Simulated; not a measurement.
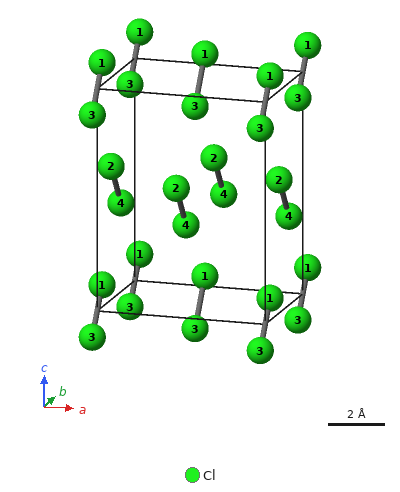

*The structure as given in the input (ball-and-stick view of the cell 2 times as large as that of the calculation, set on its symmetry axes, seen slightly off an axis; atoms are numbered from 1 in the order of the input).*

Near neighbours in the crystal (not all of them lie inside the picture): Cl has 1 Cl at 2.02 Å.

## Single-point calculation, with input and output: Cl

- system: Cl (4 atoms in the cell)
- method: DFT PBE+D3(BJ), scalar-relativistic, plane waves, PAW, no spin polarisation

The structure derives from an entry of the Crystallography Open Database. Figures and captions count atoms from 1; the log counts them from 0 in places.

The input:
```yaml
crystal:
  lattice:
    - [3.145, -2.25, 0.0]
    - [3.145, 2.25, 0.0]
    - [0.0, 0.0, 8.21]
  atoms:
    - { symbol: Cl, position: [0.87, 0.13, 0.1] }
    - { symbol: Cl, position: [0.63, 0.37, 0.6] }
    - { symbol: Cl, position: [0.13, 0.87, 0.9] }
    - { symbol: Cl, position: [0.37, 0.63, 0.4] }
basis:
  ecutwfc: 420
kpoints:
  mp_grid: { grid: [6, 6, 2] }
hamiltonian:
  xc: pbe
  dispersion: d3bj
scf:
  occupations: { method: gaussian, width: 0.1 }
output:
  forces: true
  stress: true
  eigenvalues: true
```

Machine: 2 threads of Arm Neoverse N1, 54 GiB of memory available, shared host.

Command:
```bash
dft run input.yaml --threads 2 --pin off --max-ram 5120MiB --backend cpu --events-out ev --progress --plain --runs-dir out
```

Log:
```
Engine: dft, aarch64-unknown-linux-gnu
Pseudopotentials: kind: paw
Pseudopotential: Cl, paw, valence charge 7, recommended cutoff 420 eV (normal), Cl.paw
Functional definition: PBE
  parameter kappa = 0.804
  parameter beta = 0.06672455060314922
  exchange = pbe_x(kappa = kappa, mu = beta*pi^2/3)
  correlation = pbe_c(beta = beta)
Crystal: 4 atoms, lattice volume = 116.192 Å³
Basis set: ecut = 420 eV, 2299 PW (Γ), exchange–correlation on 54×54×120 points (8 copies of the dense FFT grid, shifted against one another)
Bands: 18, of which v1, the nominal top of the filled ones, is band 14 counted from 1 (13 counted from 0)
Symmetry: 8 space group operations
Space group: Cmce (ITA 64), of the structure as read, at distance tolerance 4.9e-5 Å
k-points: 26 of 72
Non-local potential: Cl, projectors of the file, l = 0: 2, l = 1: 2, l = 2: 2
PAW form: soft (Blöchl's): semilocal exchange-correlation on the pseudo side does not see the compensation charge
PAW one-centre angular grid: Cl, 110 points (default); XC on 64 Gauss nodes
Initial density: superposition of atomic densities (neutral atoms: chi_scale 0, normalization atom), corrected by the library's trained network
Initial wavefunctions: pseudopotential atomic-orbital guess
Functional: x = pbe(κ = 0.804, μ = 0.2195149727645171), c = pbe(β = 0.06672455060314922)
SCF iter   1: F=—  HF=-4318.506863 eV  |F-HF|=—  |Δ(HF+E_count)|=         —  Δρ=1.54e-3  dr2=1.24e-3  ethr=1.77e-3  ⟨swp⟩=6.1  Hψ=2549  notcnv=0
preconditioner: auto → Resta (q_TF=auto, 2.152 Å⁻¹)  ε∞=3.6  [insulator: Δε(μ)=2.477 eV  Ē_g=11.370 eV  σ=0.100 eV  W_gap=1.00  n_scr=22 (ndim 8)  ℏωp=18.2 eV  f_vac=0.021  D(μ)=0.00/eV (n_scr^D=0)  ε∞_Penn≈3.6]
SCF iter   2: F=—  HF=-4318.507662 eV  |F-HF|=—  |Δ(HF+E_count)|=   7.99e-4  Δρ=8.76e-4  dr2=4.52e-4  ethr=4.42e-6  ⟨swp⟩=2.0  Hψ=952  notcnv=0
SCF iter   3: F=—  HF=-4318.507605 eV  |F-HF|=—  |Δ(HF+E_count)|=   5.66e-5  Δρ=2.31e-4  dr2=7.06e-5  ethr=1.61e-6  ⟨swp⟩=2.0  Hψ=832  notcnv=0
SCF iter   4: F=—  HF=-4318.507591 eV  |F-HF|=—  |Δ(HF+E_count)|=   1.42e-5  Δρ=9.73e-5  dr2=9.68e-6  ethr=2.52e-7  ⟨swp⟩=2.1  Hψ=728  notcnv=0
SCF iter   5: F=—  HF=-4318.507588 eV  |F-HF|=—  |Δ(HF+E_count)|=   2.72e-6  Δρ=1.37e-5  dr2=2.67e-7  ethr=3.46e-8  ⟨swp⟩=2.7  Hψ=894  notcnv=0
SCF iter   6: F=-4318.507588 eV  HF=-4318.507588 eV  |F-HF|=1.06e-8  |Δ(HF+E_count)|=   3.05e-7  Δρ=5.32e-6  dr2=3.04e-8  ethr=3.57e-10  ⟨swp⟩=5.4  Hψ=2176  notcnv=0
SCF 1 converged in 6 iterations: F = -4318.507588 eV  dr2 = 3.04e-8
  greatest PAW one-centre occupation: 0.913 electrons in one spin orbital (limit 2), on the Cl atom at site 3 (counted from 0), in its partial waves of l = 0
SCF converged after 6 iterations
Free energy (F): -4318.507588 eV
Harris-Foulkes:  -4318.507588 eV  (|F-HF|=1.06e-8)
Internal energy: -4318.507588 eV  (E = F + TS)
E sigma→0 (E₀):  -4318.507588 eV
Fermi energy:    1.669090 eV
--- Per-component energies (eV) ---
  E_band       = -148.680466
  E_kinetic    = 638.662769
  E_local      = -1123.512151  (includes V_loc(G=0)·N_el)
  E_nonlocal   = 114.660972
  E_hartree    = 345.168945
  E_xc         = -424.510806
  E_vxc        = -482.620167  (∫ρ·V_xc dr)
  E_paw        = -2635.874393  (= ΣΔE_a)
  E_vpaw       = 13.791919  (= ΣTr[D̂ρ^β])
  E_aug_tail   = 0.000367  (compensation charges beyond the density's cutoff)
  E_ewald      = -1232.499395
  E_disp       = -0.603897  (pairwise vdW)
  E_smearing   = -0.000000  (= −TS)
  E_closure    = 0.000000  (closes the sum)
  Σ components = -4318.507588   (vs F -4318.507588, Δ=0.00e0)
--- Forces (eV/Å), atoms counted from 1 ---
  atom   1  Cl     0.00000000    -0.04328870     0.08930109
  atom   2  Cl     0.00000000     0.04328870     0.08930109
  atom   3  Cl     0.00000000     0.04328870    -0.08930109
  atom   4  Cl     0.00000000    -0.04328870    -0.08930109
  max |Σ_I F_I| component: 2.78e-17 eV/Å
--- Stress (GPa, compression-positive) ---
        0.163593       0.000000       0.000000
        0.000000      -0.569984       0.000000
        0.000000       0.000000      -0.693718
  P = ⅓ Tr σ = -0.3667 GPa (-3.667 kbar)
--- Band table (eV; the first three rows and the last of 26) ---
  k-point 0: bands = ["-16.1803", "-15.9792", "-12.1856", "-11.6494", "-4.8766", "-4.0744", "-2.1961", "-2.0719", "-1.7300", "-1.7215", "-0.2755", "0.0217", "0.2761", "0.3662", "2.9136", "3.4805", "7.3534", "7.9557"]
  k-point 1: bands = ["-16.0843", "-16.0843", "-11.9195", "-11.9195", "-4.5172", "-4.5172", "-2.0103", "-2.0103", "-1.7258", "-1.7258", "-0.2189", "-0.2189", "0.3208", "0.3208", "3.1139", "3.1139", "7.8974", "7.8974"]
  k-point 2: bands = ["-16.1327", "-15.9566", "-12.1541", "-11.6940", "-4.8691", "-4.1336", "-2.3530", "-2.3519", "-1.8677", "-1.8649", "-0.0965", "0.1198", "0.2268", "0.3092", "2.9215", "3.4489", "7.8577", "8.2528"]
  k-point 25: bands = ["-15.8819", "-15.8819", "-11.8484", "-11.8484", "-4.5087", "-4.5087", "-3.1851", "-3.1851", "-2.3334", "-2.3334", "-0.2764", "-0.2764", "-0.0337", "-0.0337", "3.0215", "3.0215", "9.3664", "9.3664"]
```

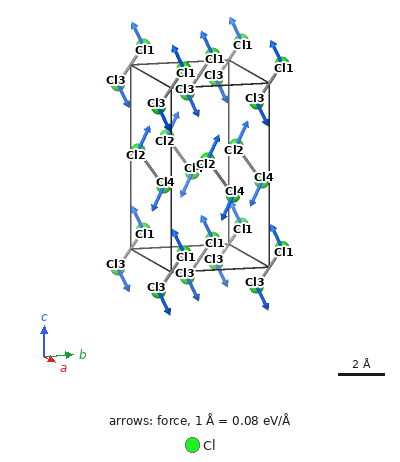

*Forces on the atoms as blue arrows (ball-and-stick view of the cell 2 times as large as that of the calculation, set on its symmetry axes, seen slightly off an axis; atoms are numbered from 1 in the order of the input).*

The largest act on all 4 Cl atoms (0.10 eV/Å). The geometry is not a stationary point of this energy.

Key numbers:

```csv
quantity,value
outcome,converged
space group (tolerance 0.01 Å),Cmce (64)
electrons treated,28
free energy,−4318.5076 eV
Fermi energy,1.669 eV
gap on the k-point mesh,2.49 eV
pressure,−0.37 GPa
largest force (length of the vector),0.099 eV/Å
wall time,3 s (CPU time 5.6 s)
peak memory,0.34 GiB
```
